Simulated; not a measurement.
## EuAsPt: parallel and opposed starts

Aim: find out whether EuAsPt carries moments, and which collinear order costs least.

Program: an electronic-structure code. Level of theory: LDA with U = 6 eV on Eu f; plane-wave spin-polarised DFT, collinear, default PAW files, self-consistent single point. Results are calculated unless marked as measured.

Experimental background.

For EuPtAs, tetragonal LaPtSi-type (Pb-flux-grown single crystal, field-polarised state, 2 K), “Complex magnetic phase diagram in noncentrosymmetric EuPtAs” (2021, arxiv:2111.03879) gives, by isothermal magnetisation: moment (saturated moment per Eu, field along c above 8.2 T) 7 μB [Field-polarised saturation moment along c, not the zero-field ordered moment of the …].

**1. Set-up**

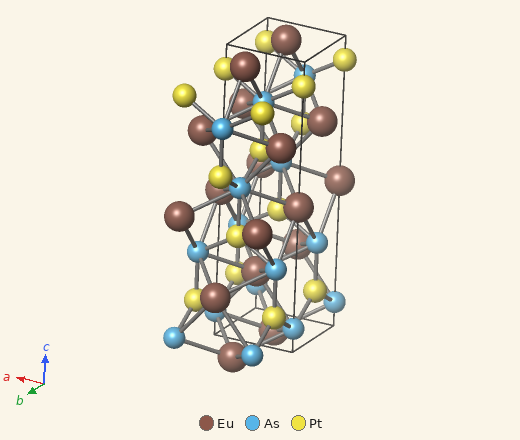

The cell as given, from a free direction (europium brown, arsenic blue, platinum yellow). 1×2×1 cells are drawn. This picture shows the conventional cell, with its axes. Some periodic images of atoms are drawn too.

**2. Start 1: ferro ++**

The density is converged from the given moments; the state reached depends on that start.

All moments start parallel, the simplest order.

Input file input.yaml:

```yaml
crystal:
  lattice:
    - [-2.1158131556, 2.1158131556, 7.4732050028]
    - [2.1158131556, -2.1158131556, 7.4732050028]
    - [2.1158131556, 2.1158131556, -7.4732050028]
  atoms:
    - { symbol: Eu, position: [0.74953758, 0.74953758, 0.0], spin: 7.0 }
    - { symbol: Eu, position: [0.49953758, 0.99953758, 0.5], spin: 7.0 }
    - { symbol: As, position: [0.33150603, 0.33150603, 0.0] }
    - { symbol: As, position: [0.08150603, 0.58150603, 0.5] }
    - { symbol: Pt, position: [0.91603045, 0.41603045, 0.5] }
    - { symbol: Pt, position: [0.16603045, 0.16603045, 0.0] }
magnetization:
  spin_polarized: true
kpoints:
  mp_grid: { grid: [12, 12, 12] }
hamiltonian:
  xc: lda
  hubbard: { sites: [{ species: Eu, l: f, u_eff: 6.0 }] }
scf:
  occupations: { method: fermi_dirac, width: 0.1 }
  lower_state_search: "off"
checkpoint:
  write: ground.run
  compress: false
  write_wavefunctions: false
  write_every: 100000
```

Command:

```console
> dft run input.yaml --threads 4 --pin off --max-ram 8192MiB --backend cpu --events-out ev --progress --plain --runs-dir out
```

The runs that follow: start 2: antiferro q=(0,1/2,0) +−+−; run 3 (antiferro q=(0,0,1/2) +−+−); start 4: antiferro +−; the states side by side. Settings of the main run: cutoff 420 eV, 12×12×12 k-mesh, Fermi-Dirac occupations, smearing width 0.1 eV, search for lower states off, start orbitals atoms.

**Question.** What will these runs give for the largest site moment in that state and next state?

The site moments add up to 13.66 μB, near the cell's 13.98 μB; the rest lies between the atoms. Of the runs that finished, the ferromagnetic state from the start «ferro ++» lies lowest, with moments up to 6.89 μB, 0.15 meV a magnetic atom below the next, an antiferromagnetic state. The two lowest states lie so close that the mesh, the functional or spin–orbit coupling could swap them.

| Item | Value |
| --- | --- |
| lowest state found | ferromagnetic (started as ferro ++) |
| largest site moment in that state | 6.89 μB |
| net moment a cell in that state | 14.0 μB |
| next state | antiferromagnetic, 0.150 meV a magnetic atom higher |

The moments on Eu change by no more than 1 % between the orders, so they keep their size. Not in the ranking, since the run did not finish: «antiferro q=(0,1/2,0) +−+−» and «antiferro q=(0,0,1/2) +−+−». These are free energies at a smearing of 0.1 eV; extrapolated to zero width the step to the next state is 0.0967 meV a magnetic atom.

Computed beside measured:

```
                                     quantity  measured  LDA with U = 6 eV on Eu f
moment (net of the parallel state, a Eu) (μB)         7              6.99 (-0.2 %)
```

Measured values from arxiv:2111.03879 (2021).

How well it matches: The moment is off by -0.2 %. No cell relaxation is part of this session.

Wall times in the study that this comes from, which may hold more runs than are used here (LDA+U, spin-polarised, EuAsPt), all on 4 threads of Arm Neoverse V2, shared host:

| run | atoms | k-mesh | cutoff | runs | wall time |
| --- | --- | --- | --- | --- | --- |
| SCF | 6 | 12×12×12 | 420 eV | 2 | 1.9 to 3 min each |
| SCF (ended with an error) | 12 | 12×6×12 | – | 1 | 0.58 s |
| SCF (ended with an error) | 12 | 12×12×6 | – | 1 | 9.9 s |

[Logs and program files are shortened in this print: banners, set-up blocks, solver, clock and traceback lines can be left out without a mark of their own.]

[Logs are printed without paths, hosts, clocks, repeated set-up lines and the standing remarks that a program may print on its own settings, such as how far it seeks lower states.]

[Hosts, paths, dates, database ids (printed as entryN), source tags and the programs' standing remarks are cut or masked in the printed files.]

[Where a cell is said to come from a database of computed structures, the database is the Materials Project.]
